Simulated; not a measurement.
# SnO₂: Seebeck coefficient of electrons by PBEsol and r²SCAN

SnO₂ in the cubic space group Fd3̄m, a = 8.938 Å. The same cell, computed in the unnamed code with PBEsol and r²SCAN; rigid bands, constant relaxation time.

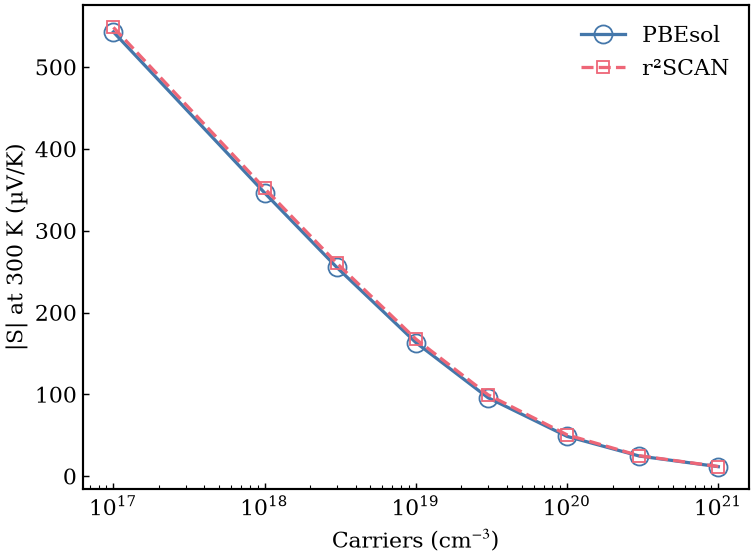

```
functional  gap (eV)  |S| at 10²⁰ cm⁻³ (µV/K)
    PBEsol      1.99                       49
    r²SCAN      2.61                       51
```

The gap ranges from 1.99 to 2.61 eV, but |S| of electrons at 10²⁰ cm⁻³ differs by only 2 µV/K: with one kind of carrier S depends on the shape of its own band edge, not on the gap. Spin–orbit coupling is left out. SnO₂ normally takes another structure (P4₂/mnm).

Wall times in the study that this comes from, which may hold more runs than are used here (unnamed code, SnO2, 12 atoms, cutoff 600 eV), all on 4 threads of Arm Neoverse V2, shared host:

| run | level | k-mesh | dense mesh | runs | wall time |
| --- | --- | --- | --- | --- | --- |
| SCF | PBEsol | 4×4×4 | – | 1 | 2.9 s |
| cell relaxation | PBEsol | 6×6×6 | – | 2 | 11 to 27 s each |
| SCF, dense-mesh levels and bands, from a saved state | PBEsol | 6×6×6 | 8×8×8 | 1 | 17 s |
| SCF and states at listed k-points, from a saved state | PBEsol | 6×6×6 | – | 1 | 29 s |
| SCF | r2SCAN | 6×6×6 | – | 1 | 10 s |
| SCF, dense-mesh levels and bands, from a saved state | r2SCAN | 6×6×6 | 8×8×8 | 1 | 24 s |
| SCF and states at listed k-points, from a saved state | r2SCAN | 6×6×6 | – | 1 | 41 s |

Each time is that of one step. Some steps read the files of earlier runs, which need not all be listed here.
